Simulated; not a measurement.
Run report: LaNiBN, geometry relaxation (part 1 of 3)

The run: geometry relaxation of LaNiBN (P4/nmm, 8 atoms in the cell). Method and program: DFT, PBE, plane waves, PAW, no spin polarisation.

The structure derives from an entry of the Crystallography Open Database. Figures and captions count atoms from 1; the log counts them from 0 in places.

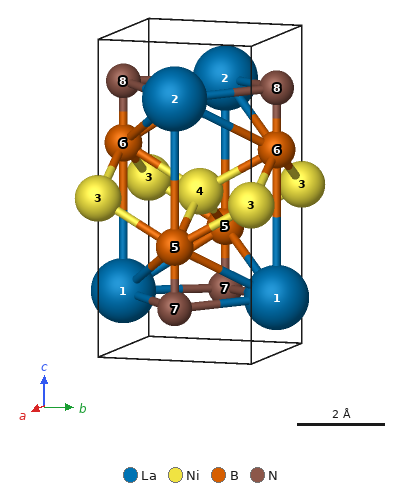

Fig. 1: The structure as given in the input (ball-and-stick view of the cell of the calculation, seen slightly off an axis; atoms are numbered from 1 in the order of the input). An atom can appear more than once, as a periodic image.

The input:
```yaml
crystal:
  lattice:
    - [3.7510130793, 0.0, 0.0]
    - [0.0, 3.7510130793, 0.0]
    - [0.0, 0.0, 7.4594820226]
  atoms:
    - { symbol: La, position: [0.5, 0.0, 0.1767045347] }
    - { symbol: La, position: [0.0, 0.5, 0.8232954653] }
    - { symbol: Ni, position: [0.0, 0.0, 0.5] }
    - { symbol: Ni, position: [0.5, 0.5, 0.5] }
    - { symbol: B, position: [0.0, 0.5, 0.3576831735] }
    - { symbol: B, position: [0.5, 0.0, 0.6423168265] }
    - { symbol: "N", position: [0.0, 0.5, 0.1633848454] }
    - { symbol: "N", position: [0.5, 0.0, 0.8366151546] }
basis:
  ecutwfc: 420
kpoints:
  mp_grid: { grid: [3, 3, 1] }
hamiltonian:
  xc: pbe
scf:
  occupations: { method: gaussian, width: 0.05 }
output:
  forces: true
  eigenvalues: true
  stress: true
relax:
  adjacent_minimum: "off"
  f_tol: 0.005
  max_steps: 80
  cell: { stress_tol: 0.05 }
```

Run on 8 threads of Intel Xeon (Granite Rapids), 32 GiB of memory available, shared host.

Launch command:
```bash
dft run input.yaml --threads 8 --pin off --max-ram 14336MiB --backend cpu --events-out ev --progress --plain --runs-dir out
```

Log:
```
The last accepted step is kept in [file] (removed where the run ends without a failure and the disk answers)
Engine: dft, x86_64-unknown-linux-gnu
Pseudopotentials: kind: paw
Pseudopotential: La, paw, valence charge 11, recommended cutoff 420 eV (normal), La.paw
Pseudopotential: Ni, paw, valence charge 18, recommended cutoff 420 eV (normal), Ni.paw
Pseudopotential: B, paw, valence charge 3, recommended cutoff 420 eV (normal), B.paw
Pseudopotential: N, paw, valence charge 5, recommended cutoff 420 eV (normal), N.paw
Functional definition: PBE
  parameter kappa = 0.804
  parameter beta = 0.06672455060314922
  exchange = pbe_x(kappa = kappa, mu = beta*pi^2/3)
  correlation = pbe_c(beta = beta)
Crystal: 8 atoms, lattice volume = 104.956 Å³
Basis set: ecut = 420 eV, 2057 PW (Γ), exchange–correlation on 54×54×100 points (8 copies of the dense FFT grid, shifted against one another)
Bands: 45, of which v1, the nominal top of the filled ones, is band 37 counted from 1 (36 counted from 0)
Symmetry: 16 space group operations
Space group: P4/nmm (ITA 129), of the structure as read, at distance tolerance 4.7e-5 Å
k-points: 3 of 9
Non-local potential: La, projectors of the file, l = 0: 3, l = 1: 2, l = 2: 2, l = 3: 3
Non-local potential: Ni, projectors of the file, l = 0: 3, l = 1: 2, l = 2: 3, l = 3: 1
Non-local potential: B, projectors of the file, l = 0: 2, l = 1: 2, l = 2: 1
Non-local potential: N, projectors of the file, l = 0: 2, l = 1: 2, l = 2: 1
PAW form: soft (Blöchl's): semilocal exchange-correlation on the pseudo side does not see the compensation charge
PAW one-centre angular grid: La, 590 points (default); XC on 64 Gauss nodes
PAW one-centre angular grid: Ni, 590 points (default); XC on 64 Gauss nodes
PAW one-centre angular grid: B, 110 points (default); XC on 64 Gauss nodes
PAW one-centre angular grid: N, 110 points (default); XC on 64 Gauss nodes
Initial density: superposition of atomic densities (neutral atoms: chi_scale 0, normalization atom), corrected by the library's trained network
Initial wavefunctions: pseudopotential atomic-orbital guess
Functional: x = pbe(κ = 0.804, μ = 0.2195149727645171), c = pbe(β = 0.06672455060314922)
SCF iter   1: F=—  HF=-25267.525182 eV  |F-HF|=—  |Δ(HF+E_count)|=         —  Δρ=3.28e-2  dr2=1.01e0  ethr=1.77e-3  ⟨swp⟩=6.0  Hψ=531  notcnv=0
preconditioner: auto → Kerker (q_TF=auto, 2.574 Å⁻¹)  [metal: Δε(μ)=0.024 eV  Ē_g=8.951 eV  σ=0.050 eV  W_gap=0.26  n_scr=38 (ndim 8)  ℏωp=26.6 eV  f_vac=0.000  D(μ)=11.70/eV (n_scr^D=150)]
SCF iter   2: F=—  HF=-25267.459995 eV  |F-HF|=—  |Δ(HF+E_count)|=   6.52e-2  Δρ=5.94e-3  dr2=7.10e-2  ethr=1.37e-3  ⟨swp⟩=2.0  Hψ=198  notcnv=0  defer=8
preconditioner: auto → Resta (q_TF=auto, 2.574 Å⁻¹)  ε∞=10.0  [insulator: Δε(μ)=0.107 eV  Ē_g=8.902 eV  σ=0.050 eV  W_gap=0.74  n_scr=38 (ndim 8)  ℏωp=26.6 eV  f_vac=0.000  D(μ)=8.18/eV (n_scr^D=92)  ε∞_Penn≈10.0]
SCF iter   3: F=—  HF=-25267.449726 eV  |F-HF|=—  |Δ(HF+E_count)|=   1.03e-2  Δρ=3.98e-3  dr2=2.39e-2  ethr=9.60e-5  ⟨swp⟩=2.3  Hψ=253  notcnv=0  defer=9
SCF iter   4: F=—  HF=-25267.447566 eV  |F-HF|=—  |Δ(HF+E_count)|=   2.16e-3  Δρ=8.11e-4  dr2=9.37e-4  ethr=3.24e-5  ⟨swp⟩=2.3  Hψ=176  notcnv=0  defer=9
SCF iter   5: F=—  HF=-25267.447636 eV  |F-HF|=—  |Δ(HF+E_count)|=   6.97e-5  Δρ=6.20e-4  dr2=3.30e-4  ethr=1.27e-6  ⟨swp⟩=2.0  Hψ=190  notcnv=0  defer=9
SCF iter   6: F=—  HF=-25267.447614 eV  |F-HF|=—  |Δ(HF+E_count)|=   2.15e-5  Δρ=8.30e-5  dr2=5.76e-6  ethr=4.46e-7  ⟨swp⟩=2.0  Hψ=164  notcnv=0  defer=9
SCF iter   7: F=—  HF=-25267.447566 eV  |F-HF|=—  |Δ(HF+E_count)|=   4.83e-5  Δρ=2.77e-5  dr2=1.11e-6  ethr=7.78e-9  ⟨swp⟩=2.0  Hψ=247  notcnv=0  defer=9
SCF iter   8: F=—  HF=-25267.447566 eV  |F-HF|=—  |Δ(HF+E_count)|=   2.08e-7  Δρ=9.17e-6  dr2=1.09e-7  ethr=1.49e-9  ⟨swp⟩=2.0  Hψ=167  notcnv=0  defer=9
SCF iter   9: F=-25267.447566 eV  HF=-25267.447566 eV  |F-HF|=5.71e-10  |Δ(HF+E_count)|=   1.31e-8  Δρ=2.21e-6  dr2=4.82e-9  ethr=1.35e-10  ⟨swp⟩=12.7  Hψ=623  notcnv=0
SCF 1 converged in 9 iterations: F = -25267.447566 eV  dr2 = 4.82e-9
  greatest PAW one-centre occupation: 1.001 electrons in one spin orbital (limit 2), on the Ni atom at site 3 (counted from 0), in its partial waves of l = 1
relax step   1: F+E_penalty+E_count = -25267.44756640 eV  Δ(F+E_penalty+E_count) = +0.000e0 eV  max|allowed force component| = 4.947e-1 eV/Å  Δτ_max = 0.0000 Å  P = -0.669 GPa  Ω = 104.956 Å³  (9 SCF iters, dr2 threshold 1.00e-7 eV, accepted)
Crystal: 8 atoms, lattice volume = 103.873 Å³
Basis set: ecut = 420 eV, 2039 PW (Γ), exchange–correlation on 54×54×100 points (8 copies of the dense FFT grid, shifted against one another)
Initial density: handed on by an earlier stage of this run
Initial wavefunctions: those handed on with the density
iter 1 solved again at ethr=2.51e-3 eV; its pass at ethr=3.10e-3 eV (dr2=1.86e0 eV) is discarded
SCF iter   1: F=—  HF=-25267.955487 eV  |F-HF|=—  |Δ(HF+E_count)|=         —  Δρ=3.24e-2  dr2=1.85e0  ethr=2.51e-3  ⟨swp⟩=1.7  Hψ=913  notcnv=0
preconditioner: auto → Kerker (q_TF=auto, 2.578 Å⁻¹)  [metal: Δε(μ)=0.045 eV  Ē_g=9.121 eV  σ=0.050 eV  W_gap=0.47  n_scr=36 (ndim 8)  ℏωp=26.8 eV  f_vac=0.000  D(μ)=10.69/eV (n_scr^D=148)]
SCF iter   2: F=—  HF=-25267.859908 eV  |F-HF|=—  |Δ(HF+E_count)|=   9.56e-2  Δρ=8.95e-3  dr2=3.48e-1  ethr=2.50e-3  ⟨swp⟩=2.3  Hψ=151  notcnv=0
preconditioner: auto → Resta (q_TF=auto, 2.578 Å⁻¹)  ε∞=9.7  [insulator: Δε(μ)=0.404 eV  Ē_g=9.087 eV  σ=0.050 eV  W_gap=0.50  n_scr=36 (ndim 8)  ℏωp=26.8 eV  f_vac=0.000  D(μ)=10.26/eV (n_scr^D=140)  ε∞_Penn≈9.7]
SCF iter   3: F=—  HF=-25267.817754 eV  |F-HF|=—  |Δ(HF+E_count)|=   4.22e-2  Δρ=9.82e-3  dr2=1.60e-1  ethr=4.71e-4  ⟨swp⟩=3.7  Hψ=246  notcnv=0
SCF iter   4: F=—  HF=-25267.801712 eV  |F-HF|=—  |Δ(HF+E_count)|=   1.60e-2  Δρ=1.78e-3  dr2=1.38e-2  ethr=2.16e-4  ⟨swp⟩=2.7  Hψ=224  notcnv=0  defer=9
SCF iter   5: F=—  HF=-25267.799523 eV  |F-HF|=—  |Δ(HF+E_count)|=   2.19e-3  Δρ=8.80e-4  dr2=6.15e-4  ethr=1.86e-5  ⟨swp⟩=2.3  Hψ=210  notcnv=0  defer=9
SCF iter   6: F=—  HF=-25267.799443 eV  |F-HF|=—  |Δ(HF+E_count)|=   8.00e-5  Δρ=1.68e-4  dr2=2.96e-5  ethr=8.32e-7  ⟨swp⟩=2.0  Hψ=235  notcnv=0  defer=9
SCF iter   7: F=—  HF=-25267.799447 eV  |F-HF|=—  |Δ(HF+E_count)|=   3.76e-6  Δρ=5.10e-5  dr2=3.74e-6  ethr=4.00e-8  ⟨swp⟩=2.0  Hψ=237  notcnv=0  defer=9
SCF iter   8: F=-25267.799447 eV  HF=-25267.799447 eV  |F-HF|=3.62e-7  |Δ(HF+E_count)|=   1.36e-7  Δρ=1.76e-5  dr2=5.16e-7  ethr=1.08e-9  ⟨swp⟩=12.0  Hψ=856  notcnv=0
SCF 2 converged in 8 iterations: F = -25267.799447 eV  dr2 = 5.16e-7
relax step   2: F+E_penalty+E_count = -25267.79944671 eV  Δ(F+E_penalty+E_count) = -3.519e-1 eV  max|allowed force component| = 7.269e-1 eV/Å  Δτ_max = 0.0622 Å  P = +0.223 GPa  Ω = 103.873 Å³  energy of the carried Pulay correction = +1.384e-3 eV  (8 SCF iters, dr2 threshold 8.00e-7 eV, accepted)
Crystal: 8 atoms, lattice volume = 105.497 Å³
Basis set: ecut = 420 eV, 2071 PW (Γ), exchange–correlation on 54×54×100 points (8 copies of the dense FFT grid, shifted against one another)
iter 1 solved again at ethr=4.29e-4 eV; its pass at ethr=3.10e-3 eV (dr2=3.18e-1 eV) is discarded
SCF iter   1: F=—  HF=-25267.877443 eV  |F-HF|=—  |Δ(HF+E_count)|=         —  Δρ=2.01e-2  dr2=3.08e-1  ethr=4.29e-4  ⟨swp⟩=2.0  Hψ=1048  notcnv=0
preconditioner: auto → Resta (q_TF=auto, 2.572 Å⁻¹)  ε∞=9.7  [insulator: Δε(μ)=0.412 eV  Ē_g=9.027 eV  σ=0.050 eV  W_gap=0.75  n_scr=36 (ndim 8)  ℏωp=26.6 eV  f_vac=0.000  D(μ)=8.00/eV (n_scr^D=106)  ε∞_Penn≈9.7]
SCF iter   2: F=—  HF=-25267.820427 eV  |F-HF|=—  |Δ(HF+E_count)|=   5.70e-2  Δρ=9.71e-3  dr2=8.86e-2  ethr=4.17e-4  ⟨swp⟩=3.0  Hψ=192  notcnv=0
SCF iter   3: F=—  HF=-25267.799615 eV  |F-HF|=—  |Δ(HF+E_count)|=   2.08e-2  Δρ=3.95e-3  dr2=1.49e-2  ethr=1.20e-4  ⟨swp⟩=3.7  Hψ=261  notcnv=0
SCF iter   4: F=—  HF=-25267.797752 eV  |F-HF|=—  |Δ(HF+E_count)|=   1.86e-3  Δρ=1.50e-3  dr2=1.69e-3  ethr=2.02e-5  ⟨swp⟩=2.3  Hψ=183  notcnv=0
SCF iter   5: F=—  HF=-25267.797641 eV  |F-HF|=—  |Δ(HF+E_count)|=   1.11e-4  Δρ=4.32e-4  dr2=2.36e-4  ethr=2.28e-6  ⟨swp⟩=2.0  Hψ=229  notcnv=0
SCF iter   6: F=—  HF=-25267.797611 eV  |F-HF|=—  |Δ(HF+E_count)|=   2.94e-5  Δρ=2.04e-4  dr2=4.37e-5  ethr=3.19e-7  ⟨swp⟩=2.0  Hψ=225  notcnv=0
SCF iter   7: F=—  HF=-25267.797610 eV  |F-HF|=—  |Δ(HF+E_count)|=   1.20e-6  Δρ=8.44e-5  dr2=7.09e-6  ethr=5.90e-8  ⟨swp⟩=2.0  Hψ=212  notcnv=0
SCF iter   8: F=-25267.797609 eV  HF=-25267.797609 eV  |F-HF|=2.43e-7  |Δ(HF+E_count)|=   6.80e-7  Δρ=2.43e-5  dr2=5.46e-7  ethr=1.08e-9  ⟨swp⟩=9.3  Hψ=833  notcnv=0
SCF 3 converged in 8 iterations: F = -25267.797609 eV  dr2 = 5.46e-7
relax step   3: F+E_penalty+E_count = -25267.79760903 eV  Δ(F+E_penalty+E_count) = +1.838e-3 eV  max|allowed force component| = 5.614e-1 eV/Å  Δτ_max = 0.1414 Å  P = +0.803 GPa  Ω = 105.497 Å³  energy of the carried Pulay correction = -6.863e-4 eV  (8 SCF iters, dr2 threshold 8.00e-7 eV, accepted)
Crystal: 8 atoms, lattice volume = 105.879 Å³
Basis set: ecut = 420 eV, 2111 PW (Γ), exchange–correlation on 54×54×100 points (8 copies of the dense FFT grid, shifted against one another)
iter 1 solved again at ethr=3.40e-4 eV; its pass at ethr=3.10e-3 eV (dr2=2.52e-1 eV) is discarded
SCF iter   1: F=—  HF=-25267.938816 eV  |F-HF|=—  |Δ(HF+E_count)|=         —  Δρ=1.37e-2  dr2=2.53e-1  ethr=3.40e-4  ⟨swp⟩=3.3  Hψ=913  notcnv=0
preconditioner: auto → Resta (q_TF=auto, 2.570 Å⁻¹)  ε∞=9.8  [insulator: Δε(μ)=0.370 eV  Ē_g=8.925 eV  σ=0.050 eV  W_gap=0.50  n_scr=36 (ndim 8)  ℏωp=26.5 eV  f_vac=0.000  D(μ)=10.04/eV (n_scr^D=132)  ε∞_Penn≈9.8]
SCF iter   2: F=—  HF=-25267.911195 eV  |F-HF|=—  |Δ(HF+E_count)|=   2.76e-2  Δρ=5.18e-3  dr2=2.66e-2  ethr=3.40e-4  ⟨swp⟩=3.7  Hψ=212  notcnv=0
SCF iter   3: F=—  HF=-25267.903373 eV  |F-HF|=—  |Δ(HF+E_count)|=   7.82e-3  Δρ=2.12e-3  dr2=6.30e-3  ethr=3.60e-5  ⟨swp⟩=2.7  Hψ=259  notcnv=0
SCF iter   4: F=—  HF=-25267.902069 eV  |F-HF|=—  |Δ(HF+E_count)|=   1.30e-3  Δρ=2.01e-3  dr2=3.87e-3  ethr=8.51e-6  ⟨swp⟩=2.0  Hψ=197  notcnv=0
SCF iter   5: F=—  HF=-25267.901922 eV  |F-HF|=—  |Δ(HF+E_count)|=   1.47e-4  Δρ=6.51e-4  dr2=7.85e-4  ethr=5.23e-6  ⟨swp⟩=1.7  Hψ=171  notcnv=0
SCF iter   6: F=—  HF=-25267.901892 eV  |F-HF|=—  |Δ(HF+E_count)|=   2.94e-5  Δρ=4.18e-4  dr2=3.07e-4  ethr=1.06e-6  ⟨swp⟩=2.0  Hψ=143  notcnv=0
SCF iter   7: F=—  HF=-25267.901868 eV  |F-HF|=—  |Δ(HF+E_count)|=   2.41e-5  Δρ=7.53e-5  dr2=1.07e-5  ethr=4.15e-7  ⟨swp⟩=1.7  Hψ=147  notcnv=0
SCF iter   8: F=-25267.901867 eV  HF=-25267.901867 eV  |F-HF|=5.37e-8  |Δ(HF+E_count)|=   6.86e-7  Δρ=1.07e-5  dr2=1.38e-7  ethr=1.08e-9  ⟨swp⟩=8.7  Hψ=834  notcnv=0
SCF 4 converged in 8 iterations: F = -25267.901867 eV  dr2 = 1.38e-7
relax step   4: F+E_penalty+E_count = -25267.90186736 eV  Δ(F+E_penalty+E_count) = -1.043e-1 eV  max|allowed force component| = 3.065e-1 eV/Å  Δτ_max = 0.0426 Å  P = -1.856 GPa  Ω = 105.879 Å³  energy of the carried Pulay correction = -1.170e-3 eV  (8 SCF iters, dr2 threshold 8.00e-7 eV, accepted)
Crystal: 8 atoms, lattice volume = 103.965 Å³
Basis set: ecut = 420 eV, 2063 PW (Γ), exchange–correlation on 54×54×100 points (8 copies of the dense FFT grid, shifted against one another)
iter 1 solved again at ethr=2.84e-5 eV; its pass at ethr=3.10e-3 eV (dr2=2.10e-2 eV) is discarded
SCF iter   1: F=—  HF=-25267.916905 eV  |F-HF|=—  |Δ(HF+E_count)|=         —  Δρ=5.44e-3  dr2=2.23e-2  ethr=2.84e-5  ⟨swp⟩=2.3  Hψ=842  notcnv=0
preconditioner: auto → Resta (q_TF=auto, 2.578 Å⁻¹)  ε∞=9.8  [insulator: Δε(μ)=0.379 eV  Ē_g=9.032 eV  σ=0.050 eV  W_gap=0.54  n_scr=36 (ndim 8)  ℏωp=26.8 eV  f_vac=0.000  D(μ)=12.10/eV (n_scr^D=166)  ε∞_Penn≈9.8]
SCF iter   2: F=—  HF=-25267.914902 eV  |F-HF|=—  |Δ(HF+E_count)|=   2.00e-3  Δρ=1.36e-3  dr2=1.55e-3  ethr=2.84e-5  ⟨swp⟩=2.0  Hψ=170  notcnv=0
preconditioner: auto → Kerker (q_TF=auto, 2.578 Å⁻¹)  [metal: Δε(μ)=0.021 eV  Ē_g=9.036 eV  σ=0.050 eV  W_gap=0.23  n_scr=36 (ndim 8)  ℏωp=26.8 eV  f_vac=0.000  D(μ)=11.80/eV (n_scr^D=150)]
SCF iter   3: F=—  HF=-25267.914974 eV  |F-HF|=—  |Δ(HF+E_count)|=   7.24e-5  Δρ=2.33e-3  dr2=5.87e-3  ethr=2.10e-6  ⟨swp⟩=2.0  Hψ=197  notcnv=0
SCF iter   4: F=—  HF=-25267.914675 eV  |F-HF|=—  |Δ(HF+E_count)|=   3.00e-4  Δρ=2.56e-4  dr2=2.13e-4  ethr=2.10e-6  ⟨swp⟩=2.0  Hψ=180  notcnv=0
SCF iter   5: F=—  HF=-25267.914655 eV  |F-HF|=—  |Δ(HF+E_count)|=   1.95e-5  Δρ=1.00e-4  dr2=1.36e-5  ethr=2.88e-7  ⟨swp⟩=2.0  Hψ=185  notcnv=0
SCF iter   6: F=-25267.914653 eV  HF=-25267.914654 eV  |F-HF|=5.85e-7  |Δ(HF+E_count)|=   1.20e-6  Δρ=2.65e-5  dr2=7.71e-7  ethr=1.08e-9  ⟨swp⟩=9.0  Hψ=896  notcnv=0
SCF 5 converged in 6 iterations: F = -25267.914653 eV  dr2 = 7.71e-7
relax step   5: F+E_penalty+E_count = -25267.91465330 eV  Δ(F+E_penalty+E_count) = -1.279e-2 eV  max|allowed force component| = 1.430e-1 eV/Å  Δτ_max = 0.0151 Å  P = +0.565 GPa  Ω = 103.965 Å³  energy of the carried Pulay correction = +1.266e-3 eV  (6 SCF iters, dr2 threshold 8.00e-7 eV, accepted)
Crystal: 8 atoms, lattice volume = 104.361 Å³
Basis set: ecut = 420 eV, 2079 PW (Γ), exchange–correlation on 54×54×100 points (8 copies of the dense FFT grid, shifted against one another)
iter 1 solved again at ethr=4.13e-6 eV; its pass at ethr=3.10e-3 eV (dr2=3.06e-3 eV) is discarded
```

The run behind this (8 atoms in its input) needed 5.2 s of wall time on 8 threads of Intel Xeon 6975P-C (Granite Rapids). The machine was shared with other jobs. The program was a development build.
